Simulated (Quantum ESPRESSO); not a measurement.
# The (100) face of rock-salt TaN (12-atom slab): surface electronic structure, part 3 of 4

Wanted: the bands by layer, the work function or ionisation potential, and valence spectra of the (100) face of rock-salt TaN (12-atom slab). Spin–orbit coupling is left out of the bands unless a step names it.

Quantum ESPRESSO 7.5; DFT, PBEsol, plane waves, ultrasoft GBRV pseudopotentials, scalar-relativistic.

So far, work function, upper face (eV): step 4 (planar potential and vacuum level) 3.19.

### 5. Projected DOS and spectra

projwfc.x splits the states by atom and shell, which the spectra need, since each shell has its own cross section.

Contents of projwfc.in:

```
&projwfc
  prefix = 'pes'
  outdir = './tmp'
  filpdos = 'pes'
  ngauss = 0
  degauss = 0.00882
  DeltaE = 0.05
  Emin = -19.37
  Emax = 22.63
/
```

On the command line:

```
$ OMP_NUM_THREADS=1 mpirun -n 4 projwfc.x -in projwfc.in > projwfc.out
```

The program printed:

```text
[banner, memory and clock lines left out]
Program PROJWFC v.7.5 starts

          URL

     ./tmp/pes.save/

     IMPORTANT: XC functional enforced from input :
     Exchange-correlation= PBESOL
                           (   1   4  10   8   0   0   0)
     Any further DFT definition will be discarded
     Please, verify this is what you really want

     negative rho (up, down):  2.912E-01 2.912E-01

     Gaussian broadening (read from input): ngauss,degauss=   0    0.008820

     Calling projwave ....
     one sub-group per band group will be used

     linear algebra parallelized on   4 procs

  Problem Sizes
  natomwfc =          102
  nx       =           51
  nbnd     =           66
  nkstot   =           56
  npwx     =         1673
  nkb      =          198

     Atomic states used for projection
     (read from pseudopotential files):

     state #   1: atom   1 (N  ), wfc  1 (l=0 m= 1)
     state #   2: atom   1 (N  ), wfc  2 (l=1 m= 1)
     state #   3: atom   1 (N  ), wfc  2 (l=1 m= 2)
     state #   4: atom   1 (N  ), wfc  2 (l=1 m= 3)
     state #   5: atom   2 (Ta ), wfc  1 (l=0 m= 1)
     state #   6: atom   2 (Ta ), wfc  2 (l=1 m= 1)
     state #   7: atom   2 (Ta ), wfc  2 (l=1 m= 2)
     state #   8: atom   2 (Ta ), wfc  2 (l=1 m= 3)
     state #   9: atom   2 (Ta ), wfc  3 (l=2 m= 1)
     state #  10: atom   2 (Ta ), wfc  3 (l=2 m= 2)
     state #  11: atom   2 (Ta ), wfc  3 (l=2 m= 3)
     state #  12: atom   2 (Ta ), wfc  3 (l=2 m= 4)
     state #  13: atom   2 (Ta ), wfc  3 (l=2 m= 5)
     state #  14: atom   2 (Ta ), wfc  4 (l=0 m= 1)
     state #  15: atom   2 (Ta ), wfc  5 (l=1 m= 1)
     state #  16: atom   2 (Ta ), wfc  5 (l=1 m= 2)
     state #  17: atom   2 (Ta ), wfc  5 (l=1 m= 3)
     state #  18: atom   3 (N  ), wfc  1 (l=0 m= 1)
     state #  19: atom   3 (N  ), wfc  2 (l=1 m= 1)
     state #  20: atom   3 (N  ), wfc  2 (l=1 m= 2)
     state #  21: atom   3 (N  ), wfc  2 (l=1 m= 3)
     state #  22: atom   4 (Ta ), wfc  1 (l=0 m= 1)
     state #  23: atom   4 (Ta ), wfc  2 (l=1 m= 1)
     state #  24: atom   4 (Ta ), wfc  2 (l=1 m= 2)
[...]
state #  35: atom   5 (N  ), wfc  1 (l=0 m= 1)
     state #  36: atom   5 (N  ), wfc  2 (l=1 m= 1)
     state #  37: atom   5 (N  ), wfc  2 (l=1 m= 2)
     state #  38: atom   5 (N  ), wfc  2 (l=1 m= 3)
[...]
state #  52: atom   7 (N  ), wfc  1 (l=0 m= 1)
     state #  53: atom   7 (N  ), wfc  2 (l=1 m= 1)
     state #  54: atom   7 (N  ), wfc  2 (l=1 m= 2)
     state #  55: atom   7 (N  ), wfc  2 (l=1 m= 3)
[...]
state #  69: atom   9 (N  ), wfc  1 (l=0 m= 1)
     state #  70: atom   9 (N  ), wfc  2 (l=1 m= 1)
     state #  71: atom   9 (N  ), wfc  2 (l=1 m= 2)
     state #  72: atom   9 (N  ), wfc  2 (l=1 m= 3)
[...]
state #  78: atom  10 (Ta ), wfc  3 (l=2 m= 2)
     state #  79: atom  10 (Ta ), wfc  3 (l=2 m= 3)
     state #  80: atom  10 (Ta ), wfc  3 (l=2 m= 4)
     state #  81: atom  10 (Ta ), wfc  3 (l=2 m= 5)
     state #  82: atom  10 (Ta ), wfc  4 (l=0 m= 1)
     state #  83: atom  10 (Ta ), wfc  5 (l=1 m= 1)
     state #  84: atom  10 (Ta ), wfc  5 (l=1 m= 2)
     state #  85: atom  10 (Ta ), wfc  5 (l=1 m= 3)
     state #  86: atom  11 (Ta1), wfc  1 (l=0 m= 1)
     state #  87: atom  11 (Ta1), wfc  2 (l=1 m= 1)
     state #  88: atom  11 (Ta1), wfc  2 (l=1 m= 2)
     state #  89: atom  11 (Ta1), wfc  2 (l=1 m= 3)
     state #  90: atom  11 (Ta1), wfc  3 (l=2 m= 1)
     state #  91: atom  11 (Ta1), wfc  3 (l=2 m= 2)
     state #  92: atom  11 (Ta1), wfc  3 (l=2 m= 3)
     state #  93: atom  11 (Ta1), wfc  3 (l=2 m= 4)
     state #  94: atom  11 (Ta1), wfc  3 (l=2 m= 5)
     state #  95: atom  11 (Ta1), wfc  4 (l=0 m= 1)
     state #  96: atom  11 (Ta1), wfc  5 (l=1 m= 1)
     state #  97: atom  11 (Ta1), wfc  5 (l=1 m= 2)
     state #  98: atom  11 (Ta1), wfc  5 (l=1 m= 3)
     state #  99: atom  12 (N  ), wfc  1 (l=0 m= 1)
     state # 100: atom  12 (N  ), wfc  2 (l=1 m= 1)
     state # 101: atom  12 (N  ), wfc  2 (l=1 m= 2)
     state # 102: atom  12 (N  ), wfc  2 (l=1 m= 3)

 k =   0.0000000000  0.0000000000  0.0000000000
==== e(   1) =   -58.83916 eV ====
     psi = 0.438*[#  39]+0.438*[#  56]+0.025*[#  32]+0.025*[#  83]+0.020*[#  49]
          +0.020*[#  66]+0.007*[#  31]+0.007*[#  82]+0.002*[#  14]+0.002*[#  95]
          +0.002*[#  22]+0.002*[#  48]+0.002*[#  65]+0.002*[#  73]+0.001*[#  15]
          +0.001*[#  96]
    |psi|^2 = 1.000
==== e(   2) =   -58.79663 eV ====
     psi = 0.448*[#  39]+0.448*[#  56]+0.026*[#  49]+0.026*[#  66]+0.012*[#  32]
          +0.012*[#  83]+0.007*[#  48]+0.007*[#  65]+0.004*[#  43]+0.004*[#  60]

    |psi|^2 = 1.000
==== e(   3) =   -58.64439 eV ====
     psi = 0.810*[#  86]+0.080*[#  73]+0.060*[#  83]+0.011*[#  66]+0.011*[#   5]
          +0.010*[#  82]+0.005*[#  65]+0.002*[#  70]+0.002*[#  90]+0.001*[#  95]
          +0.001*[#  96]+0.001*[#  22]+0.001*[#  48]
    |psi|^2 = 1.000
==== e(   4) =   -58.64423 eV ====
     psi = 0.809*[#   5]+0.080*[#  22]+0.061*[#  32]+0.013*[#  49]+0.010*[#  86]
          +0.010*[#  31]+0.004*[#  48]+0.002*[#   9]+0.002*[#  19]+0.002*[#  66]
          +0.002*[#  83]+0.001*[#  14]+0.001*[#  15]
    |psi|^2 = 1.000
==== e(   5) =   -58.51782 eV ====
     psi = 0.557*[#  22]+0.255*[#  73]+0.061*[#   5]+0.027*[#  86]+0.024*[#  15]
          +0.019*[#  49]+0.011*[#  96]+0.009*[#  14]+0.008*[#  66]+0.005*[#  95]
          +0.004*[#  48]+0.003*[#  32]+0.003*[#  65]+0.003*[#  26]+0.002*[#  31]
          +0.002*[#  83]+0.002*[#  39]+0.002*[#   9]+0.001*[#  77]
    |psi|^2 = 1.000
==== e(   6) =   -58.51770 eV ====
     psi = 0.553*[#  73]+0.252*[#  22]+0.062*[#  86]+0.029*[#   5]+0.024*[#  66]
          +0.023*[#  96]+0.012*[#  49]+0.010*[#  15]+0.008*[#  95]+0.004*[#  56]
          +0.004*[#  82]+0.003*[#  14]+0.003*[#  77]+0.002*[#  39]+0.002*[#  31]
          +0.002*[#  90]+0.001*[#  26]+0.001*[#  65]+0.001*[#  83]
    |psi|^2 = 1.000
==== e(   7) =   -25.75346 eV ====
     psi = 0.416*[#  40]+0.416*[#  57]+0.044*[#  23]+0.044*[#  74]+0.012*[#  36]
          +0.012*[#  53]+0.011*[#   6]+0.011*[#  87]+0.006*[#  49]+0.006*[#  66]
          +0.006*[#  19]+0.006*[#  70]+0.001*[#  32]+0.001*[#  48]+0.001*[#  65]
          +0.001*[#  83]
    |psi|^2 = 1.000
==== e(   8) =   -25.53263 eV ====
     psi = 0.225*[#  87]+0.224*[#   6]+0.166*[#  74]+0.165*[#  23]+0.087*[#  40]
          +0.086*[#  57]+0.009*[#  19]+0.009*[#  70]+0.006*[#  32]+0.006*[#  83]
          +0.002*[#   2]+0.002*[# 100]+0.002*[#  48]+0.002*[#  65]+0.002*[#  15]
          +0.002*[#  96]
    |psi|^2 = 1.000
==== e(   9) =   -25.46458 eV ====
[...]
|psi|^2 = 1.000
[...]
+0.001*[#  34]+0.001*[#  84]+0.001*[#  85]
[...]
+0.001*[#  34]+0.001*[#  84]+0.001*[#  85]
[...]
+0.002*[#  36]+0.002*[#  53]
[...]
+0.001*[#  21]+0.001*[#  71]+0.001*[#  72]
[...]
+0.001*[#  21]+0.001*[#  71]+0.001*[#  72]
[...]
+0.001*[#  21]+0.001*[#  71]+0.001*[#  72]
[...]
+0.001*[#  21]+0.001*[#  71]+0.001*[#  72]
[...]
+0.002*[#  74]
[...]
+0.002*[#  40]+0.002*[#  57]
[...]
+0.002*[#  31]+0.002*[#  82]
[...]
+0.003*[#  52]+0.003*[# 100]+0.002*[#  31]+0.002*[#  82]
[...]
+0.002*[#  87]
[...]
+0.001*[#   6]+0.001*[#  87]+0.001*[#   9]+0.001*[#  90]
[...]
+0.001*[#   2]+0.001*[# 100]
[...]
+0.002*[#  74]+0.001*[#  35]+0.001*[#  52]
[...]
+0.054*[#  93]
[...]
+0.002*[#  35]+0.002*[#  52]+0.001*[#  19]+0.001*[#  70]
[...]
+0.047*[#  63]
[...]
+0.001*[# 102]
[...]
+0.001*[# 102]
[...]
+0.001*[#  79]+0.001*[# 101]+0.001*[# 102]
[...]
+0.001*[#  79]+0.001*[# 101]+0.001*[# 102]
[...]
+0.001*[#  74]
[...]
+0.112*[#  80]
[...]
+0.001*[#  58]+0.001*[#  59]
[...]
+0.001*[#  58]+0.001*[#  59]
[...]
+0.006*[#  80]
[...]
+0.001*[#  34]+0.001*[#  84]+0.001*[#  85]
[...]
+0.001*[#  34]+0.001*[#  84]+0.001*[#  85]
[...]
+0.002*[#  21]+0.002*[#  71]+0.002*[#  72]
[...]
+0.002*[#  21]+0.002*[#  71]+0.002*[#  72]
[...]
+0.019*[#  63]
[...]
+0.143*[#  63]
[...]
+0.001*[#  16]+0.001*[#  17]+0.001*[#  97]+0.001*[#  98]
[...]
+0.001*[#  16]+0.001*[#  17]+0.001*[#  97]+0.001*[#  98]
[...]
+0.001*[#  16]+0.001*[#  17]+0.001*[#  97]+0.001*[#  98]
[...]
+0.001*[#  16]+0.001*[#  17]+0.001*[#  97]+0.001*[#  98]
[...]
+0.001*[#   2]
[...]
k =   0.0000000000  0.0833333333  0.0000000000
[...]
+0.001*[#  15]+0.001*[#  96]
[...]
+0.003*[#  65]+0.002*[#  70]+0.002*[#  90]+0.001*[#  96]
[...]
+0.003*[#  48]+0.002*[#  19]+0.002*[#   9]+0.001*[#  15]
[...]
+0.001*[#  82]+0.001*[#  84]+0.001*[#  85]
[...]
+0.001*[#  25]+0.001*[#  75]+0.001*[#  76]+0.001*[#  96]
[...]
+0.001*[#  66]+0.001*[#  74]
[...]
+0.001*[#  67]+0.001*[#  68]
[...]
+0.001*[#  75]+0.001*[#  76]
[...]
+0.003*[#  58]+0.003*[#  59]
[...]
+0.002*[#  97]+0.002*[#  98]
[...]
+0.001*[#  71]+0.001*[#  72]
[...]
k =   0.0000000000  0.1666666667  0.0000000000
[...]
+0.001*[#  54]+0.001*[#  55]
[...]
+0.001*[#  16]+0.001*[#  17]
[...]
+0.001*[#  72]+0.001*[#  99]
[...]
+0.001*[#  65]+0.001*[#  49]+0.001*[#  66]
[...]
+0.003*[#  76]+0.001*[#  43]+0.001*[#  60]
[...]
+0.001*[#   1]+0.001*[#  99]
[...]
+0.002*[#  90]+0.001*[#   6]+0.001*[#  87]
[...]
+0.002*[#  71]+0.002*[#  72]+0.002*[#  80]+0.002*[#  99]
[...]
+0.002*[#  76]+0.001*[#  32]+0.001*[#  83]
[...]
+0.001*[#  19]+0.001*[#  70]
[...]
+0.002*[# 102]
[...]
+0.001*[#  58]+0.001*[#  59]
[...]
+0.001*[#  90]
[...]
+0.001*[# 101]+0.001*[# 102]
[...]
+0.001*[#   3]+0.001*[#   4]+0.001*[# 101]+0.001*[# 102]
[...]
+0.057*[#   4]+0.057*[# 101]+0.057*[# 102]+0.038*[#   9]+0.038*[#
[... cut ...]

[...]
+0.001*[#  83]
[...]
+0.003*[#  85]+0.001*[#  49]+0.001*[#  66]
[...]
+0.002*[#  94]+0.001*[#  14]+0.001*[#  95]
[...]
+0.001*[#   6]+0.001*[#  13]+0.001*[#  87]+0.001*[#  94]
[...]
+0.002*[#  47]+0.002*[#  64]
[...]
+0.002*[#  47]+0.002*[#  64]
[...]
+0.001*[#  66]
[...]
+0.001*[# 101]+0.001*[# 102]
[...]
+0.001*[# 100]+0.001*[# 101]+0.001*[# 102]
[...]
+0.001*[#  87]
[...]
+0.003*[#  76]
[...]
+0.001*[# 102]
[...]
+0.001*[#  51]+0.001*[#  67]+0.001*[#  68]
[...]
+0.002*[#   7]+0.002*[#   8]+0.002*[#  88]+0.002*[#  89]
[...]
+0.001*[#  28]+0.001*[#  78]+0.001*[#  79]+0.001*[#  94]
    |psi|^2 = 0.997
==== e(  43) =     4.96794 eV ====
     psi = 0.146*[#   3]+0.146*[#   4]+0.146*[# 101]+0.146*[# 102]+0.027*[#   2]
[...]
+0.001*[#  71]+0.001*[#  72]+0.001*[#  43]+0.001*[#  60]
    |psi|^2 = 0.996
==== e(  44) =     5.04891 eV ====
     psi = 0.135*[#   3]+0.135*[#   4]+0.135*[# 101]+0.135*[# 102]+0.028*[#  10]
[...]
+0.002*[#  55]+0.001*[#  83]+0.001*[#  15]+0.001*[#  96]
    |psi|^2 = 0.996
==== e(  45) =     5.39915 eV ====
     psi = 0.117*[#   3]+0.117*[#   4]+0.117*[# 101]+0.117*[# 102]+0.057*[#  27]
[...]
+0.001*[#  92]
    |psi|^2 = 0.998
==== e(  46) =     5.55178 eV ====
     psi = 0.173*[#   3]+0.173*[#   4]+0.173*[# 101]+0.173*[# 102]+0.026*[#  10]
[...]
|psi|^2 = 0.996
==== e(  47) =     5.79362 eV ====
     psi = 0.079*[#  10]+0.079*[#  11]+0.079*[#  91]+0.079*[#  92]+0.063*[#   3]
[...]
|psi|^2 = 0.996
==== e(  48) =     5.81520 eV ====
     psi = 0.148*[#   2]+0.148*[# 100]+0.039*[#  19]+0.039*[#  70]+0.038*[#  27]
[...]
|psi|^2 = 0.996
==== e(  49) =     6.40627 eV ====
     psi = 0.222*[#   2]+0.222*[# 100]+0.034*[#  36]+0.034*[#  53]+0.021*[#  19]
[...]
+0.008*[#  20]+0.008*[#  21]+0.008*[#  71]+0.008*[#  72]+0.004*[#  44]
          +0.004*[#  45]+0.004*[#  47]+0.004*[#  61]+0.004*[#  62]+0.004*[#  64]
          +0.004*[#  43]+0.004*[#  60]+0.002*[#  49]+0.002*[#  66]+0.002*[#  16]
          +0.002*[#  17]+0.002*[#  97]+0.002*[#  23]+0.002*[#  30]+0.002*[#  74]
          +0.002*[#  81]+0.002*[#  98]+0.001*[#  31]+0.001*[#  82]
    |psi|^2 = 0.995
==== e(  50) =     7.27161 eV ====
     psi = 0.196*[#   2]+0.196*[# 100]+0.068*[#  36]+0.068*[#  53]+0.034*[#  44]
          +0.034*[#  45]+0.034*[#  61]+0.034*[#  62]+0.027*[#  27]+0.027*[#  28]
          +0.027*[#  78]+0.027*[#  79]+0.021*[#  19]+0.021*[#  70]+0.011*[#   3]
          +0.011*[#   4]+0.011*[# 101]+0.011*[# 102]+0.011*[#   1]+0.011*[#  99]
          +0.010*[#  10]+0.010*[#  11]+0.010*[#  91]+0.010*[#  92]+0.008*[#  32]
          +0.008*[#  83]+0.007*[#  26]+0.007*[#  77]+0.003*[#  2
```

It took 5.2 s on 4 MPI ranks of Arm Neoverse V2, shared host.

This step gave:

```
zero of energy                                 : Fermi level
share of occupied states in no projected shell : 0.0038 of the occupied states in the window
DOS at the Fermi level                         : 4.566 states/eV/cell
```

The DOS has structure finer than the step of the table below, so its rows give means over 2 eV, whole bins alone (the curve runs from -20.5 to 0.920 eV). Peaks (eV: height): total -16.9: 6.87, -7.0: 13.6, -6.2: 9.32, -5.3: 9.81; Ta 5d -7.0: 4.17, -6.2: 3.18, -5.0: 3.15, -0.7: 3.97; N 2p -8.3: 3.05, -7.0: 8.00, -6.2: 5.43, -5.3: 6.01; Ta 6p -17.3: 1.16, -16.9: 1.24, -15.5: 0.811, -7.0: 1.20; Ta 6s -17.3: 0.477, -9.5: 0.381, -9.0: 0.538, -8.3: 0.529.

Table of DOS by E, zero at the Fermi level; means over each step; values in states/eV/cell:

```csv
E (eV),total,Ta 5d,N 2p,Ta 6p,Ta 6s,N 2s
-18,1.93,0.321,0.00464,0.359,0.209,1.04
-16,3.96,0.621,0.0175,0.714,0.157,2.45
-14,0.109,0.00612,6.6e-4,0.0263,0.00137,0.0741
-12,0,0,0,0,0,0
-10,1.22,0.397,0.592,0.0538,0.151,0.0222
-8,6.23,1.93,3.44,0.438,0.336,0.0873
-6,9.26,2.98,5.47,0.623,0.0847,0.0800
-4,2.19,0.958,1.11,0.0783,0.0134,0.0146
-2,2.98,2.14,0.697,0.0505,0.0283,0.0275
```

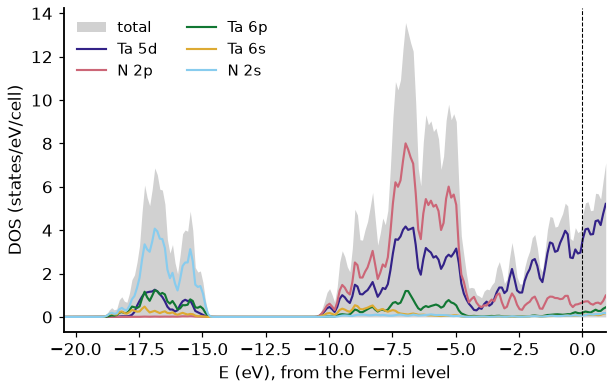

DOS against E.

This run's widths, added to any smearing of the DOS itself: Gaussian 0.45 eV, Lorentzian 0.2 eV plus 0.05 an eV of depth. Intensity against binding energy, zero at the Fermi level; values in % of the maximum within 13 eV:

```csv
binding energy (eV),21.2 eV,150 eV,1253.6 eV,1486.7 eV,8047.8 eV
0,30.5,11.9,50.3,50.8,50.1
2,41.5,19.1,63.3,63.8,62.4
4,24.7,23.1,25.5,25.4,24.5
6,93.8,90.4,87.4,87.0,84.0
8,49.7,44.2,51.6,51.6,54.8
10,12.4,11.0,15.0,15.0,16.7
12,-,4.00,3.43,3.31,3.14
14,-,12.6,7.40,6.85,5.55
16,-,73.1,46.4,42.9,34.4
18,-,25.3,22.5,21.1,19.4
20,-,3.78,3.13,2.93,2.66
```

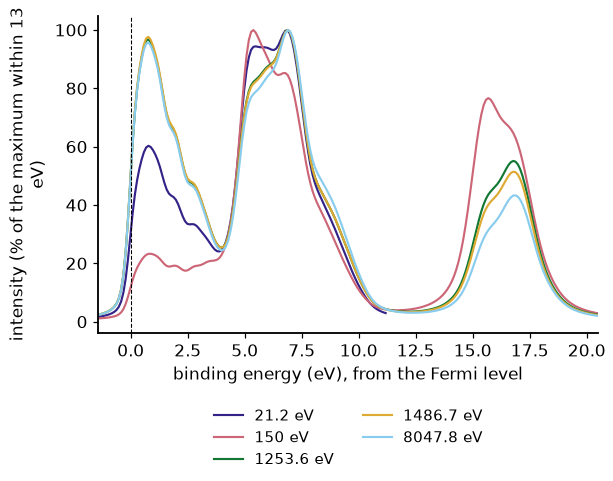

Intensity against binding energy.

Maxima picked by a test of local sharpness, so broad peaks and shoulders can be missing; peaks within 0.45 eV of a curve's cut are left out. Valence peaks, by row:

```csv
photon energy (eV),binding energy (eV),height (% of the maximum within 13 eV),main shell,its share (%)
21.2,6.855,100,N 2p,50.97
21.2,0.805,60.27,Ta 5d,85.89
150,15.71,76.61,N 2s,96.69
150,6.755,85.29,N 2p,86.64
150,5.355,100,N 2p,88.71
150,0.855,23.28,N 2p,57.53
1254,16.8,55.1,N 2s,61.75
1254,6.905,100,Ta 5d,91.34
1254,0.755,96.84,Ta 5d,97.8
1487,16.8,51.43,N 2s,58.2
1487,6.905,100,Ta 5d,92.64
1487,0.755,97.71,Ta 5d,98.09
8048,16.86,43.33,Ta 5d,43.53
8048,6.905,100,Ta 5d,91.21
8048,0.755,95.73,Ta 5d,97.62
```

The intensity has structure finer than the step of the table below, so its rows give means over 2.5 eV, whole bins alone (the curve runs from -20.5 to 1.42 eV). Peaks (eV: height): N K -6.88: 99.9; N K, E along x -6.88: 108; N K, E along y -6.88: 108; N K, E along z -7.08: 85.5, -5.28: 97.1; Ta L-beta5 -5.98: 100.0.

Shapes are the site's partial DOS without matrix elements, which overweights lines from ligand s bands. Intensity against emission energy less the core level's binding energy, zero at the Fermi level; means over each step; values in % of the unpolarised maximum:

```csv
emission energy less the core level's binding energy (eV),N K,"N K, E along x","N K, E along y","N K, E along z",Ta L-beta5
-17.5,0.364,0.348,0.348,0.395,19.9
-15.0,0.590,0.508,0.508,0.755,23.2
-12.5,1.12,1.15,1.15,1.07,28.2
-10.0,13.2,13.9,13.9,11.9,51.7
-7.5,67.5,69.9,69.9,62.6,88.5
-5.0,53.4,51.3,51.3,57.7,96.2
-2.5,13.1,13.1,13.1,13.1,89.4
0.0,7.09,7.08,7.08,7.06,68.6
```

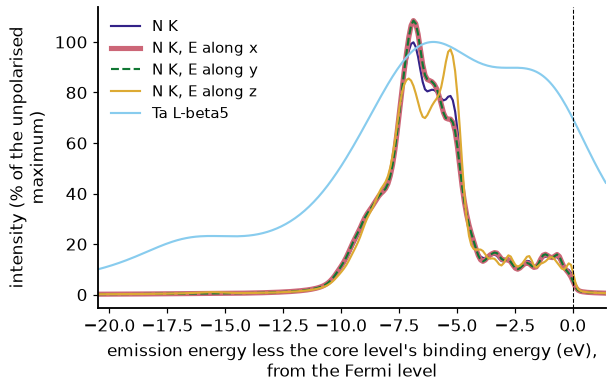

Intensity against emission energy less the core level's binding energy.

Recipe: projected DOS times atomic cross section and asymmetry factor (unpolarised light, 54.7° from the beam), occupied states only, Fermi edge at 20 K, a Lorentzian width of 0.2 eV growing by 0.05 eV per eV of binding energy, and a resolution of 0.45 eV. Each atom is damped by exp[−depth/(λ cos θ)], θ = 60° from the normal, λ from the universal curve. The files freeze Ta 4f, so the spectra stop above those lines. Curves are cut 10 eV under the photon energy, above any shell that the free atom's threshold puts out of reach, or at the lower edge of the window: 11.2 eV at 21.2 eV, 20.5 eV at 150 eV, 20.5 eV at 1253.6 eV, 20.5 eV at 1486.7 eV and 20.5 eV at 8047.8 eV. Matrix elements of the solid and inelastic losses aren't modelled, nor non-dipole terms, which matter above 3 keV.

How the area divides among the shells (%):

```csv
shell,21.2 eV,150 eV,1253.6 eV,1486.7 eV,8047.8 eV
N 2s,0.0,38.4,15.0,13.3,7.4
N 2p,41.2,52.7,2.6,2.0,0.2
Ta 6s,0.0,0.5,1.3,1.4,5.4
Ta 6p,0.3,0.3,1.2,1.3,4.0
Ta 5d,58.4,8.2,79.9,82.0,83.1
```

At the Fermi level the DOS is 4.57 states/eV a cell, and on the broadened curves Ta 5d holds 76 % of the total there.

[end of part 3 of 4]

[Logs are printed without paths, hosts, clocks, repeated set-up lines and the standing remarks that a program may print on its own settings, such as how far it seeks lower states.]

[Hosts, paths, dates, database ids (printed as entryN), source tags and the programs' standing remarks are cut or masked in the printed files.]

[Maps of the electrostatic potential energy from the unnamed code leave out the sawtooth potential of an applied field or a dipole correction, so their vacuum need not be flat; work functions include it.]
